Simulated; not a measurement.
# Starting-point dependence of the GW gap of Cs2AgAsF6 (Fm-3m)

How much of the starting functional survives in the G0W0 gap of Cs2AgAsF6 (Fm-3m)?

Main program and level: unnamed code; G0W0 on several functionals, plane waves, PAW.

In doubt: one-shot GW on d or f shells is unsure, so the values of those runs are not to be relied on.

### Step 1. Starting point

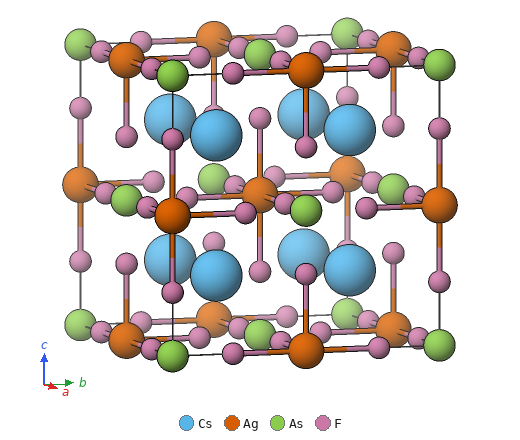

The cell as given, slightly off an axis (caesium blue, silver orange, arsenic green, fluorine pink). This picture shows the conventional cell, with its axes. Some periodic images of atoms are drawn too.

The cell and positions are those that the Materials Project relaxed with its own functionals (PBE, PBE+U or r2SCAN), kept fixed. Spin-orbit coupling is left out unless a step names it.

### Step 2. G0W0 on LDA

Now the one-shot GW correction: screening in the RPA, then the self-energy of the levels asked for. This step takes PAW set soft_1 files.

This step: G0W0 on LDA, plane waves, PAW; PAW set soft_1.

File input.yaml:

```yaml
crystal:
  lattice:
    - [0.0, 4.5976094258, 4.5976094258]
    - [4.5976094258, 0.0, 4.5976094258]
    - [4.5976094258, 4.5976094258, 0.0]
  atoms:
    - { symbol: Cs, position: [0.75, 0.75, 0.75] }
    - { symbol: Cs, position: [0.25, 0.25, 0.25] }
    - { symbol: Ag, position: [0.5, 0.5, 0.5] }
    - { symbol: As, position: [0.0, 0.0, 0.0] }
    - { symbol: F, position: [0.77327897, 0.22672103, 0.22672103] }
    - { symbol: F, position: [0.22672103, 0.22672103, 0.77327897] }
    - { symbol: F, position: [0.22672103, 0.77327897, 0.77327897] }
    - { symbol: F, position: [0.22672103, 0.77327897, 0.22672103] }
    - { symbol: F, position: [0.77327897, 0.22672103, 0.77327897] }
    - { symbol: F, position: [0.77327897, 0.77327897, 0.22672103] }
kpoints:
  mp_grid: { grid: [4, 4, 4] }
hamiltonian:
  xc: lda
  pseudopotentials: { kind: paw, paw: { folder: soft_1 }, xc_functional: pbe }
scf:
  occupations: { method: fixed }
gw:
  n_empty_bands: 1065
  ecut_chi: 180.0
  qp_bands: [v3, c3]
  qp_kpoints: band_edges
  screening: { model: contour_deformation }
```

Run with:

```sh
$ dft run input.yaml --threads 2 --pin off --max-ram 92160MiB --backend cuda --events-out ev --progress --plain --runs-dir out --devices 1 --max-vram 13GiB
```

Numbers of over 12 decimals in the logs are rounded to 6 here.

The program printed:

```text
GPUs: using 1 of 1 available (devices: 1).
Engine: dft, x86_64-unknown-linux-gnu
Pseudopotentials: kind: paw
Pseudopotential: Cs, paw, valence charge 9, recommended cutoff 420 eV (normal), soft_1/Cs.paw
Pseudopotential: Ag, paw, valence charge 19, recommended cutoff 420 eV (normal), soft_1/Ag.paw
Pseudopotential: As, paw, valence charge 15, recommended cutoff 420 eV (normal), soft_1/As.paw
Pseudopotential: F, paw, valence charge 7, recommended cutoff 420 eV (normal), soft_1/F.paw
Functional definition: SPW92
  exchange = slater_x
  correlation = pw_c
device memory: the entry about to start is reckoned to put 2.8 GiB on a device that reports 42.4 GiB free (of which the cap on the GPU budget leaves the run 13.0 GiB)
GPU FFT provider: cuFFT
GPU libraries: cuBLAS 13.8.2, cuFFT 12.4.0, cuSOLVER 12.3.4
Crystal: 10 atoms, lattice volume = 194.369 Å³
Basis set: ecut = 420 eV, 3839 PW (Γ)
Bands: 57, of which v1, the nominal top of the filled ones, is band 47 counted from 1 (46 counted from 0)
Symmetry: 48 space group operations
Space group: Fm-3m (ITA 225), of the structure as read, at distance tolerance 5.8e-5 Å
k-points: 8 of 64
Non-local potential: Cs, projectors of the file, l = 0: 3, l = 1: 2, l = 2: 2, l = 3: 2
Non-local potential: Ag, projectors of the file, l = 0: 3, l = 1: 2, l = 2: 2, l = 3: 1
Non-local potential: As, projectors of the file, l = 0: 2, l = 1: 2, l = 2: 3, l = 3: 1
Non-local potential: F, projectors of the file, l = 0: 2, l = 1: 2, l = 2: 1
PAW form: soft (Blöchl's): semilocal exchange-correlation on the pseudo side does not see the compensation charge
PAW frozen core: Cs, regenerated for the run's functional, and the local potential with it (the file was generated under x = pbe(κ = 0.804, μ = 0.219515), c = pbe(β = 0.066725))
PAW frozen core: Ag, regenerated for the run's functional, and the local potential with it (the file was generated under x = pbe(κ = 0.804, μ = 0.219515), c = pbe(β = 0.066725))
PAW frozen core: As, regenerated for the run's functional, and the local potential with it (the file was generated under x = pbe(κ = 0.804, μ = 0.219515), c = pbe(β = 0.066725))
PAW frozen core: F, regenerated for the run's functional, and the local potential with it (the file was generated under x = pbe(κ = 0.804, μ = 0.219515), c = pbe(β = 0.066725))
PAW one-centre angular grid: Cs, 194 points (default); XC on 64 Gauss nodes
PAW one-centre angular grid: Ag, 590 points (default); XC on 64 Gauss nodes
PAW one-centre angular grid: As, 590 points (default); XC on 64 Gauss nodes
PAW one-centre angular grid: F, 110 points (default); XC on 64 Gauss nodes
Initial density: superposition of atomic densities (chi_scale 0.1, normalization cell, long waves kept (reshape's long-wave potential 0.02 eV rms))
Initial wavefunctions: pseudopotential atomic-orbital guess
GPU buffer pool allocated for 91125 grid points (all kernels)
GPU transforms: local potential and band sums: pruned to the plane-wave sphere, on 45×45×45
Functional: x = slater, c = lda
SCF iter   1: F=—  HF=-28025.739104 eV  |F-HF|=—  |Δ(HF+E_count)|=         —  Δρ=1.88e-1  dr2=6.68e1  ethr=3.10e-3  ⟨swp⟩=4.9  Hψ=1490  notcnv=0  defer=45
preconditioner: auto → Resta (q_TF=auto, 2.417 Å⁻¹)  ε∞=4.4  [insulator: Δε(μ)=0.438 eV  Ē_g=12.183 eV  n_scr=58 (ndim 8)  ℏωp=22.6 eV  f_vac=0.022  ε∞_Penn≈4.4]
SCF iter   2: F=—  HF=-28011.123723 eV  |F-HF|=—  |Δ(HF+E_count)|=    1.46e1  Δρ=8.00e-2  dr2=7.66e0  ethr=3.10e-3  ⟨swp⟩=4.0  Hψ=1192  notcnv=0  defer=52
SCF iter   3: F=—  HF=-28009.397861 eV  |F-HF|=—  |Δ(HF+E_count)|=    1.73e0  Δρ=1.98e-2  dr2=1.30e0  ethr=3.10e-3  ⟨swp⟩=2.1  Hψ=872  notcnv=0  defer=45
SCF iter   4: F=—  HF=-28008.982147 eV  |F-HF|=—  |Δ(HF+E_count)|=   4.16e-1  Δρ=5.45e-3  dr2=1.58e-1  ethr=1.39e-3  ⟨swp⟩=3.1  Hψ=880  notcnv=0  defer=57
SCF iter   5: F=—  HF=-28008.917505 eV  |F-HF|=—  |Δ(HF+E_count)|=   6.46e-2  Δρ=2.32e-3  dr2=1.63e-2  ethr=1.68e-4  ⟨swp⟩=2.9  Hψ=885  notcnv=0  defer=58
SCF iter   6: F=—  HF=-28008.912197 eV  |F-HF|=—  |Δ(HF+E_count)|=   5.31e-3  Δρ=8.93e-4  dr2=1.46e-3  ethr=1.73e-5  ⟨swp⟩=3.0  Hψ=823  notcnv=0  defer=58
SCF iter   7: F=—  HF=-28008.911759 eV  |F-HF|=—  |Δ(HF+E_count)|=   4.39e-4  Δρ=3.30e-4  dr2=1.90e-4  ethr=1.56e-6  ⟨swp⟩=2.0  Hψ=779  notcnv=0  defer=58
SCF iter   8: F=—  HF=-28008.911738 eV  |F-HF|=—  |Δ(HF+E_count)|=   2.10e-5  Δρ=1.25e-4  dr2=3.21e-5  ethr=2.02e-7  ⟨swp⟩=2.0  Hψ=789  notcnv=0  defer=57
SCF iter   9: F=—  HF=-28008.911727 eV  |F-HF|=—  |Δ(HF+E_count)|=   1.10e-5  Δρ=2.33e-5  dr2=1.68e-6  ethr=3.41e-8  ⟨swp⟩=2.0  Hψ=814  notcnv=0  defer=45
SCF iter  10: F=-28008.911727 eV  HF=-28008.911727 eV  |F-HF|=1.35e-8  |Δ(HF+E_count)|=   1.23e-7  Δρ=3.89e-6  dr2=4.27e-8  ethr=1.06e-10  ⟨swp⟩=10.1  Hψ=2146  notcnv=0
SCF 1 converged in 10 iterations: F = -28008.911727 eV  dr2 = 4.27e-8
  greatest PAW one-centre occupation: 1.000 electrons in one spin orbital (limit 2), on the Ag atom at site 2 (counted from 0), in its partial waves of l = 0
device memory: the entry about to start is reckoned to put 3.4 GiB on a device that reports 41.9 GiB free (of which the cap on the GPU budget leaves the run 13.0 GiB)
NSCF: frozen V_eff on 8 k-points
the band table was solved once the SCF had ended and its energy, with any forces and stress, was formed, with the checks that follow a solve (1700 applications of the Hamiltonian). They found nothing against the state; the energy, forces and stress were not computed again (output.eigenvalues in the input reference)
device memory: the entry about to start is reckoned to put 5.5 GiB on a device that reports 42.2 GiB free (of which the cap on the GPU budget leaves the run 13.0 GiB)
NSCF: frozen V_eff on 8 k-points
G₀W₀ screening: q 1/8
[... further progress lines ...]
device memory: the entry about to start is reckoned to put 1.2 GiB on a device that reports 33.9 GiB free (of which the cap on the GPU budget leaves the run 13.0 GiB)
NSCF: frozen V_eff on 1 k-points
SCF converged after 10 iterations
Free energy (F): -28008.911727 eV
Harris-Foulkes:  -28008.911727 eV  (|F-HF|=1.35e-8)
Internal energy: -28008.911727 eV  (E = F + TS)
E sigma→0 (E₀):  -28008.911727 eV
Fermi energy:    4.815895 eV
--- Per-component energies (eV) ---
  E_band       = -999.885336
  E_kinetic    = 2021.410722
  E_local      = -10488.609352  (includes V_loc(G=0)·N_el)
  E_nonlocal   = 238.469339
  E_hartree    = 4720.399121
  E_xc         = -1031.184803
  E_vxc        = -1129.221983  (∫ρ·V_xc dr)
  E_paw        = -16699.932635  (= ΣΔE_a)
  E_vpaw       = -1082.743720  (= ΣTr[D̂ρ^β])
  E_aug_tail   = 0.004480  (compensation charges beyond the density's cutoff)
  E_ewald      = -6773.489267
  E_core_change = 4.020667  (= ΣΔE_core)
  E_smearing   = -0.000000  (= −TS)
  E_closure    = 0.000000  (closes the sum)
  Σ components = -28008.911727   (vs F -28008.911727, Δ=0.00e0)
--- Band table (eV; the first three rows and the last of 8) ---
  k-point 0: bands = [... 43 lower, 3.0900, 3.0900, 3.7852, 3.7852, 8.2628, 8.4233, 8.4233, 8.4233, ... 6 higher]
  k-point 1: bands = [... 43 lower, 3.1192, 3.3254, 3.6471, 3.6471, 7.4828, 8.8542, 8.8542, 9.5631, ... 6 higher]
  k-point 2: bands = [... 43 lower, 3.1381, 3.5244, 3.5244, 3.7627, 7.0578, 9.3720, 9.3720, 10.4309, ... 6 higher]
  k-point 7: bands = [... 43 lower, 3.1500, 3.2067, 3.5963, 4.7163, 7.8323, 9.0451, 9.0451, 9.7586, ... 6 higher]
--- G₀W₀: contour deformation, 7 samples at zero and on the imaginary axis and 2 off it, 64 q-points, 1065 empty bands' worth ---
  eigenvalues of the whole cell's RPA ε∞ on this k-mesh (on a slab, of 1 + 4πα/V) = 3.0618, 3.0618, 3.0618; static W/v taken at q = 0 is 0.326604
  bands read: the sum over 1112 bands ends inside a degenerate multiplet in 2 slots, whose members it reads at an even weight; the widest, k=1: bands 1112 to 1113 (counted from 1) at 1/2 each
  gw.qp_kpoints: band_edges: 8 of 8 stored k-points solved, in 1 pass; an edge of the gap read off the rows below is read off those points alone
    ik  band        ε_KS         Σx   Σc(E_QP)       V_xc       Z   E_QP_lin       E_QP  E_QP is
     0    45      3.0900   -34.5922     5.2421   -27.9664  0.7259     1.6321     1.7063  root
     0    46      3.7852   -35.4420     5.1570   -29.0119  0.7316     2.4571     2.5121  root
     0    47      3.7852   -35.4420     5.1570   -29.0119  0.7316     2.4571     2.5121  root
     0    48      8.2628   -11.0936    -3.7399   -16.0148  0.7896     9.4774     9.4441  root
     0    49      8.4233   -10.1117    -3.7912   -15.0994  0.7985     9.6495     9.6197  root
     0    50      8.4233   -10.1117    -3.7912   -15.0994  0.7985     9.6495     9.6197  root
     1    45      3.3254   -25.6397     3.0320   -21.8630  0.7404     2.5641     2.5807  root
     1    46      3.6471   -35.0953     5.1381   -28.6736  0.7291     2.3029     2.3636  root
     1    47      3.6471   -35.0953     5.1381   -28.6736  0.7291     2.3029     2.3636  root
     1    48      7.4828   -10.4450    -3.7533   -15.3398  0.8002     8.6468     8.6244  root
     1    49      8.8542   -11.6262    -3.7813   -16.6419  0.7850    10.1280    10.0887  root
     1    50      8.8542   -11.6262    -3.7813   -16.6419  0.7850    10.1280    10.0887  root
     2    45      3.5244   -34.9236     5.1663   -28.4608  0.7262     2.1608     2.2279  root
     2    46      3.5244   -34.9236     5.1663   -28.4608  0.7262     2.1608     2.2279  root
     2    47      3.7627   -27.1335     3.1892   -23.2105  0.7418     3.0165     3.0290  root
     2    48      7.0578    -9.0807    -3.9989   -14.2196  0.8085     8.2184     8.1977  root
     2    49      9.3720   -13.8604    -3.8511   -19.0215  0.7613    10.7251    10.6821  root
     2    50      9.3720   -13.8604    -3.8511   -19.0215  0.7613    10.7251    10.6821  root
     3    45      3.1488   -34.7064     5.3009   -28.0277  0.7265     1.7004     1.7711  root
     3    46      3.7865   -35.4584     5.1621   -29.0224  0.7315     2.4574     2.5127  root
     3    47      4.0063   -30.7456     3.8936   -25.8569  0.7436     2.9851     3.0111  root
     3    48      7.7486   -11.3242    -3.6531   -16.1300  0.7935     8.9263     8.9012  root
     3    49      8.7753   -11.2981    -3.8785   -16.4095  0.7860    10.0466    10.0081  root
     3    50      8.7753   -11.2981    -3.8785   -16.4095  0.7860    10.0466    10.0081  root
[...]
6    49      8.9269   -12.1756    -3.6389   -17.0701  0.7841    10.2231    10.1824  root
     6    50      9.1137   -12.5396    -4.0170   -17.8290  0.7711    10.4384    10.3861  root
     7    45      3.2067   -34.8444     5.3539   -28.1154  0.7271     1.7636     1.8316  root
     7    46      3.5963   -34.9669     5.1265   -28.5531  0.7280     2.2453     2.3089  root
     7    47      4.7163   -31.6779     3.7695   -27.0164  0.7487     3.8086     3.8243  root
     7    48      7.8323    -9.7052    -4.1771   -15.0787  0.7937     9.0602     9.0287  root
     7    49      9.0451   -12.5003    -3.8411   -17.6102  0.7760    10.3602    10.3140  root
     7    50      9.0451   -12.5003    -3.8411   -17.6102  0.7760    10.3602    10.3140  root
```

The job ended after 86 s (1 × NVIDIA H100 80GB HBM3 (shared by 6 runs) with 2 threads of AMD EPYC 7R13 (Zen 3), shared host; peak memory 3.6 GiB; 2.2 min of CPU time).

The column dr2 measures how far the density is from self-consistency, as an energy; F and HF (Harris–Foulkes) agree once it is small.

Numbers from this step:

| Property | Result |
| --- | --- |
| bands summed | 1112 |
| RPA ε∞ on this mesh (eigenvalues) | 3.062, 3.062, 3.062 |
| plane waves in the screening matrix | 1067 |
| q-points in the mesh | 64 |
| G0W0 gap on the mesh | 4.263 eV |
| k of the valence top | 0, -0.5, -0.5 |
| k of the conduction bottom | 0, 0, -0.5 |
| starting gap on the mesh | 2.242 eV |
| Z at the valence top | 0.7502 |
| Z at the conduction bottom | 0.8085 |
| least direct G0W0 gap on the computed points | 5.151 eV |

The gap on the mesh goes from 2.24 eV to 4.26 eV, a correction of +2.02 eV. Between the two edge states, bare exchange in place of the xc potential would open the gap by 9.73 eV, and correlation takes back 7.71 eV.

(Part 1 of 2 ends here.)

[Paths, hosts, dates, memory and timing lines, banners, echoed tables and standing remarks are left out of the program output.]

[Logs are printed without paths, hosts, clocks, repeated set-up lines and the standing remarks that a program may print on its own settings, such as how far it seeks lower states.]

[Runs of the session that timed out or met a known fault of the program may be left out.]

[Cells called generated may have been cut or substituted from an entry of the Crystallography Open Database or the Materials Project.]

[Hosts, paths, dates, database ids (printed as entryN), source tags and the programs' standing remarks are cut or masked in the printed files.]
